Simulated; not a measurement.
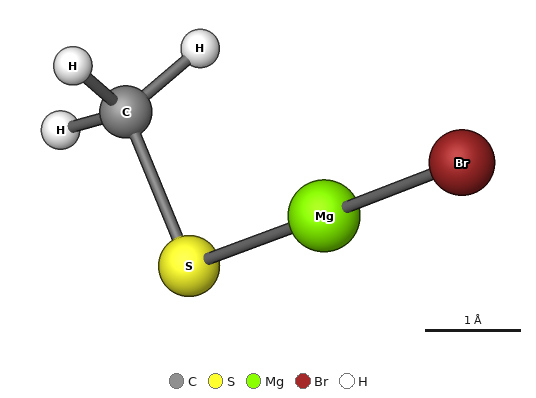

Figure 1. The structure (ball-and-stick view, seen at a tilt). Sticks mark near contacts.

Single-point calculation of CH3BrMgS

- system: CH3BrMgS
- method: UKS B97/cc-pVDZ

The geometry comes from this level: PBE0-D4/def2-TZVP. Figures and captions count atoms from 1; the log counts them from 0 in places.

Input
```yaml
crystal:
  periodic: [false, false, false]
  atoms:
    - {symbol: C, position_ang: [-0.320312, 1.214457, -0.051702]}
    - {symbol: S, position_ang: [0.707978, 0.269641, 1.127403]}
    - {symbol: Mg, position_ang: [0.658841, -1.846392, 0.291917]}
    - {symbol: Br, position_ang: [0.596173, -4.008209, -0.579536]}
    - {symbol: H, position_ang: [-1.345665, 0.847444, -0.084382]}
    - {symbol: H, position_ang: [-0.339452, 2.243780, 0.305934]}
    - {symbol: H, position_ang: [0.103738, 1.211379, -1.055334]}
basis:
  gaussian: {orbitals: cc-pVDZ, final_grid: {core_spheres: 20, valence_spheres: 16, degree: 47}}
magnetization: {spin_polarized: true, initial_magnetization: 0}
hamiltonian: {xc: {name: B97}, pseudopotentials: {relativity: scalar}}
accuracy: high
scf: {lower_state_search: light}
output: {forces: true}
```

Machine: 4 threads of Arm Neoverse V1, 23 GiB of memory available, shared host.

Run as:
```bash
dft run in.yaml --threads 4 --pin off --events-out ev --progress --plain --max-ram 10444MiB
```

What the program printed
```
Functional definition: B97
  name "B97"
  cite "Becke, J. Chem. Phys. 107, 8554 (1997) doi:10.1063/1.475007"
  parameter cx = 0.1943
  parameter cx0 = 0.8094
  parameter cx1 = 0.5073
  parameter cx2 = 0.7481
  parameter css0 = 0.1737
  parameter css1 = 2.3487
  parameter css2 = -2.4868
  parameter cos0 = 0.9454
  parameter cos1 = 0.7471
  parameter cos2 = -4.5961
  exchange = spin_sum(e_x_unif_s*poly(b97_u_x, cx0, cx1, cx2)) + cx*exact_x
  correlation = spin_sum(e_c_pw_same_spin*poly(b97_u_same, css0, css1, css2))
      + integral(e_c_pw_opposite_spin*poly(b97_u_opposite, cos0, cos1, cos2))
2025 factors; integrals over basis functions are off by at most 1.7e-8 eV
mean field evaluation 1: about -88109.2379 eV, gradient 2.7e1 eV
mean field evaluation 2: about -88106.1695 eV, gradient 3.5e1 eV
mean field evaluation 4: about -88113.4352 eV, gradient 7.7e-1 eV
mean field evaluation 8: about -88113.5810 eV, gradient 1.0e-1 eV
mean field evaluation 16: about -88113.5811 eV, gradient 3.4e-5 eV
mean field -88113.58105907 eV, -3238.1143783904 hartree, gradient 2.8e-8 eV, S^2 0.000000; 0 other end points of the search recorded, 0 dependent functions left out
the calculation of the forces begins
reference -88113.58106171 eV, -3238.1143784874 hartree; 36, 36 occupied and 56, 56 virtual orbitals, 2025 factors
Total energy: -88113.58106171 eV, -3238.1143784874 hartree
Relativity: scalar
Atom 0 at    -0.320312     1.214457    -0.051702 Å, force    -0.110492     0.079739    -0.135330 eV/Å
Atom 1 at     0.707978     0.269641     1.127403 Å, force     0.357022    -0.096551     0.493888 eV/Å
Atom 2 at     0.658841    -1.846392     0.291917 Å, force     0.007691    -0.126398    -0.034766 eV/Å
Atom 3 at     0.596173    -4.008209    -0.579536 Å, force    -0.002752    -0.123100    -0.048315 eV/Å
Atom 4 at    -1.345665     0.847444    -0.084382 Å, force    -0.386878    -0.119274    -0.021885 eV/Å
Atom 5 at    -0.339452     2.243780     0.305934 Å, force    -0.009309     0.371096     0.124801 eV/Å
Atom 6 at     0.103738     1.211379    -1.055334 Å, force     0.144719     0.014489    -0.378393 eV/Å
Dipole moment:    -0.141157     0.289219    -0.104430 e Å
```

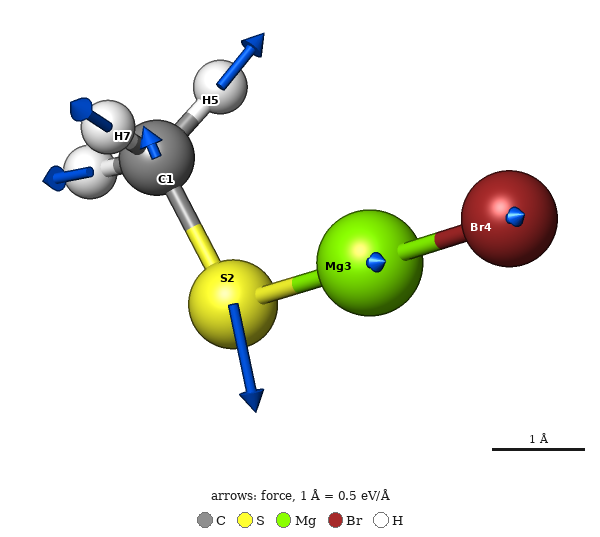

Figure 2. Forces on the atoms as blue arrows (ball-and-stick view, seen at a tilt; atoms are numbered from 1 in the order of the input). The largest act on S2 (0.62 eV/Å); H5, H7 (0.41 eV/Å); H6 (0.39 eV/Å); C1 (0.19 eV/Å). The geometry is not a stationary point of this energy.

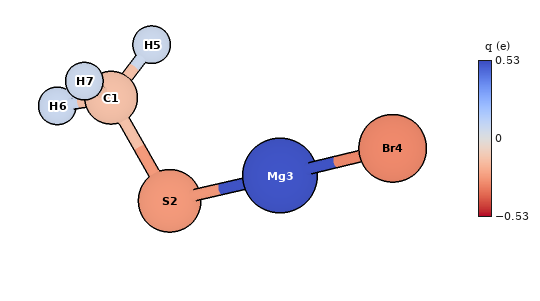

Figure 3. Mulliken charges, as the colour of each atom (ball-and-stick view, seen at a tilt; atoms are numbered from 1 in the order of the input; Mulliken charges depend strongly on the basis). By element: C −0.14, S −0.26, Mg +0.51, Br −0.31 and H +0.07 e.

Summary

| quantity | value |
| --- | --- |
| outcome | converged |
| total energy | −88113.5811 eV |
| SCF solution under orbital rotations | stable |
| largest force (length of the vector) | 0.617 eV/Å |
| dipole moment | 1.63 D |
| wall time | 7 s (CPU time 26 s) |
| peak memory | 0.55 GiB |
